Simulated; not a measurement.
# ZrSeS: single points about a listed cell

A set of self-consistent runs on ZrSeS under moves of single atoms, random distortions, further strains and shifts, to map its energy surface near the listed cell.

Method: DFT PBEsol, scalar-relativistic, plane waves, PAW.

**1. The starting structure**

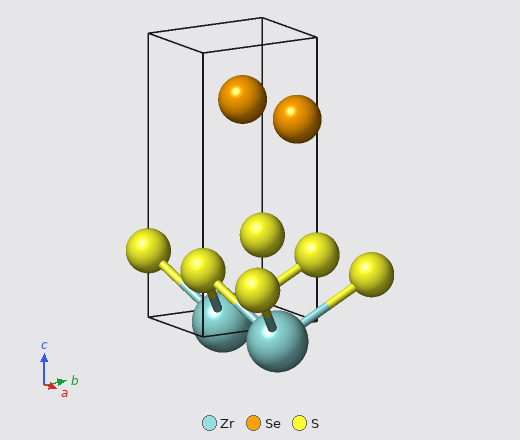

Start, viewed slightly off an axis; zirconium light teal, selenium orange, sulfur yellow. 2×1×1 cells are drawn. Atoms on the faces are drawn again on the opposite ones.

Structure file:

```xyz
3
Lattice="3.7500 0.0000 0.0000 -1.8750 3.2476 0.0000 0.0000 0.0000 6.2348" Properties=species:S:1:pos:R:3 pbc="T T T"
Zr    1.8750    1.0825    0.0780
Se    0.0000    2.1651    4.6972
S     0.0000    0.0000    1.4596
```

The structure comes from the Materials Project (structure only).

**2. Random moves and strain, cell strained**

Against the listed cell: strain xx, yy, zz, yz, xz, xy = +4.1, +4.4, +4.6, +0.5, +0.4, +0.1 %; atoms moved by 0.25 Å root mean square, at most 0.31 Å.

File input.yaml:

```yaml
crystal:
  lattice:
    - [3.9029498058, 0.003300021, 0.0167251063]
    - [-1.9486170009, 3.3884388042, 0.0078755264]
    - [0.0278073012, 0.0311741045, 6.5239295391]
  atoms:
    - { symbol: Zr, position: [0.6210127049, 0.3751978866, 0.0306447943] }
    - { symbol: Se, position: [0.3702112732, 0.6767109612, 0.7257545411] }
    - { symbol: S, position: [0.008776022, -0.0519088479, 0.2436006747] }
basis:
  ecutwfc: 420
kpoints:
  mp_grid: { grid: [12, 12, 6] }
hamiltonian:
  xc: pbesol
scf:
  occupations: { method: gaussian, width: 0.05 }
output:
  forces: true
  stress: true
  eigenvalues: true
```

The log of the run:

```text
Warning: RAYON_NUM_THREADS=1 ignored (pool sized by the plan → 1); use --threads N
Engine: dft, aarch64-unknown-linux-gnu
Pseudopotentials: kind: paw
Pseudopotential: Zr, paw, valence charge 12, recommended cutoff 420 eV (normal), Zr.paw
Pseudopotential: Se, paw, valence charge 16, recommended cutoff 420 eV (normal), Se.paw
Pseudopotential: S, paw, valence charge 6, recommended cutoff 420 eV (normal), S.paw
Functional definition: PBEsol
  exchange = pbesol_x
  correlation = pbesol_c
Crystal: 3 atoms, lattice volume = 86.317 Å³
Basis set: ecut = 420 eV, 1705 PW (Γ), exchange–correlation on 54×54×90 points (8 copies of the dense FFT grid, shifted against one another)
Bands: 21, of which v1, the nominal top of the filled ones, is band 17 counted from 1 (16 counted from 0)
Symmetry: 1 space group operations
Space group: P1 (ITA 1), of the structure as read, at distance tolerance 4.4e-5 Å
k-points: 436 of 864 (time reversal used)
Non-local potential: Zr, projectors of the file, l = 0: 3, l = 1: 2, l = 2: 2, l = 3: 2
Non-local potential: Se, projectors of the file, l = 0: 2, l = 1: 2, l = 2: 3, l = 3: 1
Non-local potential: S, projectors of the file, l = 0: 2, l = 1: 2, l = 2: 2
PAW form: soft (Blöchl's): semilocal exchange-correlation on the pseudo side does not see the compensation charge
PAW frozen core: Zr, regenerated for the run's functional, and the local potential with it (the file was generated under x = pbe(κ = 0.804, μ = 0.2195149727645171), c = pbe(β = 0.06672455060314922))
PAW frozen core: Se, regenerated for the run's functional, and the local potential with it (the file was generated under x = pbe(κ = 0.804, μ = 0.2195149727645171), c = pbe(β = 0.06672455060314922))
PAW frozen core: S, regenerated for the run's functional, and the local potential with it (the file was generated under x = pbe(κ = 0.804, μ = 0.2195149727645171), c = pbe(β = 0.06672455060314922))
PAW one-centre angular grid: Zr, 590 points (default); XC on 64 Gauss nodes
PAW one-centre angular grid: Se, 590 points (default); XC on 64 Gauss nodes
PAW one-centre angular grid: S, 110 points (default); XC on 64 Gauss nodes
Initial density: superposition of atomic densities (neutral atoms: chi_scale 0, normalization atom), corrected by the library's trained network
Initial wavefunctions: pseudopotential atomic-orbital guess
Functional: x = pbesol(κ = 0.804, μ = 0.12345679012345678), c = pbesol(β = 0.046)
SCF iter   1: F=—  HF=-10441.060922 eV  |F-HF|=—  |Δ(HF+E_count)|=         —  Δρ=4.91e-3  dr2=4.83e-2  ethr=1.77e-3  ⟨swp⟩=5.6  Hψ=37104  notcnv=0
preconditioner: auto → Resta (q_TF=auto, 2.336 Å⁻¹)  ε∞=6.5  [insulator: Δε(μ)=0.804 eV  Ē_g=6.795 eV  σ=0.050 eV  W_gap=1.00  n_scr=22 (ndim 8)  ℏωp=16.0 eV  f_vac=0.059  D(μ)=0.00/eV (n_scr^D=0)  ε∞_Penn≈6.5]
SCF iter   2: F=—  HF=-10441.054242 eV  |F-HF|=—  |Δ(HF+E_count)|=   6.68e-3  Δρ=1.87e-3  dr2=4.12e-3  ethr=1.42e-4  ⟨swp⟩=2.2  Hψ=15327  notcnv=0
SCF iter   3: F=—  HF=-10441.053931 eV  |F-HF|=—  |Δ(HF+E_count)|=   3.12e-4  Δρ=1.07e-3  dr2=1.02e-3  ethr=1.21e-5  ⟨swp⟩=2.3  Hψ=11286  notcnv=0
SCF iter   4: F=—  HF=-10441.054006 eV  |F-HF|=—  |Δ(HF+E_count)|=   7.55e-5  Δρ=4.76e-4  dr2=2.65e-4  ethr=3.01e-6  ⟨swp⟩=2.1  Hψ=16076  notcnv=0
SCF iter   5: F=—  HF=-10441.053999 eV  |F-HF|=—  |Δ(HF+E_count)|=   7.03e-6  Δρ=1.11e-4  dr2=1.72e-5  ethr=7.80e-7  ⟨swp⟩=2.4  Hψ=14672  notcnv=0
SCF iter   6: F=—  HF=-10441.054035 eV  |F-HF|=—  |Δ(HF+E_count)|=   3.58e-5  Δρ=3.33e-5  dr2=1.81e-6  ethr=5.05e-8  ⟨swp⟩=2.0  Hψ=12412  notcnv=0
SCF iter   7: F=—  HF=-10441.054037 eV  |F-HF|=—  |Δ(HF+E_count)|=   1.95e-6  Δρ=9.50e-6  dr2=1.28e-7  ethr=5.33e-9  ⟨swp⟩=2.1  Hψ=15976  notcnv=0
SCF iter   8: F=-10441.054037 eV  HF=-10441.054037 eV  |F-HF|=1.44e-8  |Δ(HF+E_count)|=   1.92e-7  Δρ=2.80e-6  dr2=1.37e-8  ethr=2.94e-10  ⟨swp⟩=4.0  Hψ=32881  notcnv=0
SCF 1 converged in 8 iterations: F = -10441.054037 eV  dr2 = 1.37e-8
SCF converged after 8 iterations
Free energy (F): -10441.054037 eV
Harris-Foulkes:  -10441.054037 eV  (|F-HF|=1.44e-8)
Internal energy: -10441.054037 eV  (E = F + TS)
E sigma→0 (E₀):  -10441.054037 eV
Fermi energy:    6.267386 eV
--- Per-component energies (eV) ---
  E_band       = -602.856340
  E_kinetic    = 548.890997
  E_local      = -3963.069536  (includes V_loc(G=0)·N_el)
  E_nonlocal   = -483.386556
  E_hartree    = 1767.144437
  E_xc         = -356.294089
  E_vxc        = -370.936527  (∫ρ·V_xc dr)
  E_paw        = -5351.767312  (= ΣΔE_a)
  E_vpaw       = 131.356464  (= ΣTr[D̂ρ^β])
  E_aug_tail   = -0.000573  (compensation charges beyond the density's cutoff)
  E_ewald      = -2603.807526
  E_core_change = 1.236120  (= ΣΔE_core)
  E_smearing   = -0.000000  (= −TS)
  E_closure    = -0.000000  (closes the sum)
  Σ components = -10441.054037   (vs F -10441.054037, Δ=0.00e0)
--- Forces (eV/Å), atoms counted from 1 ---
  atom   1  Zr     0.10927296    -0.49747894    -2.17264620
  atom   2  Se     0.15821185    -0.21836873     2.64047055
  atom   3  S     -0.26747526     0.71584425    -0.46774753
  max |Σ_I F_I| component: 7.68e-5 eV/Å
--- Stress (GPa, compression-positive) ---
       -9.707740       1.477080      -1.301023
        1.477080      -8.069489       2.592091
       -1.301022       2.592091     -11.425298
  P = ⅓ Tr σ = -9.7342 GPa (-97.342 kbar)
--- Band table (eV; the first three rows and the last of 436) ---
  k-point 0: bands = ["-43.6253", "-40.6692", "-40.6669", "-40.6460", "-40.6311", "-40.6286", "-21.6468", "-21.5836", "-21.5481", "-6.6388", "-5.6008", "1.7884", "2.9367", "3.6788", "5.0523", "5.7602", "5.8357", "7.3295", "7.5232", "7.9556", "8.8845"]
  k-point 1: bands = ["-43.6253", "-40.6692", "-40.6669", "-40.6460", "-40.6311", "-40.6286", "-21.6468", "-21.5836", "-21.5481", "-6.6112", "-5.6416", "1.9126", "2.9378", "3.6630", "4.8530", "5.7410", "5.7789", "7.4133", "7.5017", "7.9362", "8.8786"]
  k-point 2: bands = ["-43.6253", "-40.6692", "-40.6669", "-40.6460", "-40.6311", "-40.6286", "-21.6468", "-21.5836", "-21.5482", "-6.5483", "-5.7303", "2.2238", "2.9400", "3.5769", "4.4562", "5.6635", "5.7528", "7.4481", "7.5360", "7.9174", "8.9007"]
  k-point 435: bands = ["-43.6186", "-40.6691", "-40.6669", "-40.6458", "-40.6309", "-40.6284", "-21.7104", "-21.6093", "-21.5699", "-6.1172", "-5.3116", "1.8030", "2.6630", "2.7120", "3.5741", "4.5733", "5.5739", "7.4285", "8.3255", "8.6578", "9.9529"]
```

Wall time 2.1 min (1 thread of an Arm CPU, shared host); peak memory 0.85 GiB.

**3. One atom moved**

Against the listed cell: atom 2 (Se) moved by 0.23 Å.

File input.yaml:

```yaml
crystal:
  lattice:
    - [3.7500238339, 0.0, 0.0]
    - [-1.8750119169, 3.2476159049, 0.0]
    - [0.0, 0.0, 6.2348208942]
  atoms:
    - { symbol: Zr, position: [0.66666667, 0.33333333, 0.01250955] }
    - { symbol: Se, position: [0.33333333, 0.66666667, 0.7894660745] }
    - { symbol: S, position: [0.0, 0.0, 0.23411203] }
basis:
  ecutwfc: 420
kpoints:
  mp_grid: { grid: [12, 12, 6] }
hamiltonian:
  xc: pbesol
scf:
  occupations: { method: gaussian, width: 0.05 }
output:
  forces: true
  stress: true
  eigenvalues: true
```

The log of the run:

```text
Warning: RAYON_NUM_THREADS=1 ignored (pool sized by the plan → 1); use --threads N
[... 8 set-up lines as earlier in the session ...]
Crystal: 3 atoms, lattice volume = 75.932 Å³
Basis set: ecut = 420 eV, 1521 PW (Γ), exchange–correlation on 54×54×90 points (8 copies of the dense FFT grid, shifted against one another)
Bands: 21, of which v1, the nominal top of the filled ones, is band 17 counted from 1 (16 counted from 0)
Symmetry: 6 space group operations
Space group: P3m1 (ITA 156), of the structure as read, at distance tolerance 4.2e-5 Å
k-points: 100 of 864 (time reversal used)
[... 13 set-up lines as earlier in the session ...]
SCF iter   1: F=—  HF=-10441.894133 eV  |F-HF|=—  |Δ(HF+E_count)|=         —  Δρ=4.15e-3  dr2=2.54e-2  ethr=1.77e-3  ⟨swp⟩=5.6  Hψ=9911  notcnv=0
preconditioner: auto → Resta (q_TF=auto, 2.386 Å⁻¹)  ε∞=5.9  [insulator: Δε(μ)=0.896 eV  Ē_g=7.708 eV  σ=0.050 eV  W_gap=1.00  n_scr=22 (ndim 8)  ℏωp=17.0 eV  f_vac=0.118  D(μ)=0.00/eV (n_scr^D=0)  ε∞_Penn≈5.9]
SCF iter   2: F=—  HF=-10441.889033 eV  |F-HF|=—  |Δ(HF+E_count)|=   5.10e-3  Δρ=1.56e-3  dr2=1.87e-3  ethr=7.48e-5  ⟨swp⟩=2.1  Hψ=3232  notcnv=0
SCF iter   3: F=—  HF=-10441.889049 eV  |F-HF|=—  |Δ(HF+E_count)|=   1.57e-5  Δρ=7.35e-4  dr2=4.14e-4  ethr=5.49e-6  ⟨swp⟩=2.5  Hψ=2974  notcnv=0
SCF iter   4: F=—  HF=-10441.889166 eV  |F-HF|=—  |Δ(HF+E_count)|=   1.17e-4  Δρ=1.42e-4  dr2=2.32e-5  ethr=1.22e-6  ⟨swp⟩=2.0  Hψ=2898  notcnv=0
SCF iter   5: F=—  HF=-10441.889162 eV  |F-HF|=—  |Δ(HF+E_count)|=   3.53e-6  Δρ=5.67e-5  dr2=4.20e-6  ethr=6.82e-8  ⟨swp⟩=2.0  Hψ=3700  notcnv=0
SCF iter   6: F=—  HF=-10441.889167 eV  |F-HF|=—  |Δ(HF+E_count)|=   4.76e-6  Δρ=2.07e-5  dr2=5.48e-7  ethr=1.23e-8  ⟨swp⟩=2.0  Hψ=3700  notcnv=0
SCF iter   7: F=-10441.889168 eV  HF=-10441.889168 eV  |F-HF|=7.41e-8  |Δ(HF+E_count)|=   1.04e-6  Δρ=5.76e-6  dr2=5.51e-8  ethr=2.94e-10  ⟨swp⟩=6.0  Hψ=9301  notcnv=0
SCF 1 converged in 7 iterations: F = -10441.889168 eV  dr2 = 5.51e-8
SCF converged after 7 iterations
Free energy (F): -10441.889168 eV
Harris-Foulkes:  -10441.889168 eV  (|F-HF|=7.41e-8)
Internal energy: -10441.889168 eV  (E = F + TS)
E sigma→0 (E₀):  -10441.889168 eV
Fermi energy:    7.598064 eV
--- Per-component energies (eV) ---
  E_band       = -561.895046
  E_kinetic    = 561.586167
  E_local      = -4283.906559  (includes V_loc(G=0)·N_el)
  E_nonlocal   = -485.294839
  E_hartree    = 1945.129724
  E_xc         = -361.826367
  E_vxc        = -378.201900  (∫ρ·V_xc dr)
  E_paw        = -5350.677828  (= ΣΔE_a)
  E_vpaw       = 133.656441  (= ΣTr[D̂ρ^β])
  E_aug_tail   = -0.000571  (compensation charges beyond the density's cutoff)
  E_ewald      = -2468.135014
  E_core_change = 1.236120  (= ΣΔE_core)
  E_smearing   = -0.000000  (= −TS)
  E_closure    = -0.000000  (closes the sum)
  Σ components = -10441.889168   (vs F -10441.889168, Δ=0.00e0)
--- Forces (eV/Å), atoms counted from 1 ---
  atom   1  Zr    -0.00000000     0.00000000     1.65926412
  atom   2  Se     0.00000000     0.00000000    -1.93519638
  atom   3  S      0.00000000    -0.00000000     0.27594583
  max |Σ_I F_I| component: 1.36e-5 eV/Å
--- Stress (GPa, compression-positive) ---
        2.288351      -0.000000      -0.000000
       -0.000000       2.288351       0.000000
        0.000000       0.000000       5.896829
  P = ⅓ Tr σ = 3.4912 GPa (34.912 kbar)
--- Band table (eV; the first three rows and the last of 100) ---
  k-point 0: bands = ["-41.8025", "-39.5803", "-39.5803", "-39.5696", "-39.5696", "-39.5671", "-19.9358", "-19.7990", "-19.7990", "-5.9332", "-4.3379", "2.7735", "4.0007", "4.0007", "6.9574", "7.0266", "7.0266", "8.3854", "8.3854", "9.4973", "12.3925"]
  k-point 1: bands = ["-41.8025", "-39.5803", "-39.5803", "-39.5696", "-39.5696", "-39.5671", "-19.9358", "-19.7990", "-19.7990", "-5.9098", "-4.3804", "2.9180", "4.0048", "4.0048", "6.6151", "7.0099", "7.0099", "8.3809", "8.3809", "9.6039", "12.4940"]
  k-point 2: bands = ["-41.8025", "-39.5803", "-39.5803", "-39.5696", "-39.5696", "-39.5671", "-19.9359", "-19.7990", "-19.7990", "-5.8593", "-4.4683", "3.2673", "4.0131", "4.0131", "5.9575", "6.9770", "6.9770", "8.3719", "8.3719", "9.7323", "12.6098"]
  k-point 99: bands = ["-41.7884", "-39.5800", "-39.5758", "-39.5695", "-39.5693", "-39.5666", "-19.9711", "-19.9579", "-19.8729", "-4.8464", "-4.3424", "3.3642", "3.5551", "3.7476", "5.2490", "5.2689", "5.3425", "8.9622", "9.9051", "9.9425", "12.3249"]
```

It took 28 s on 1 thread of an Arm CPU, shared host; peak memory 0.46 GiB.

(Continued in part 2 of 2.)
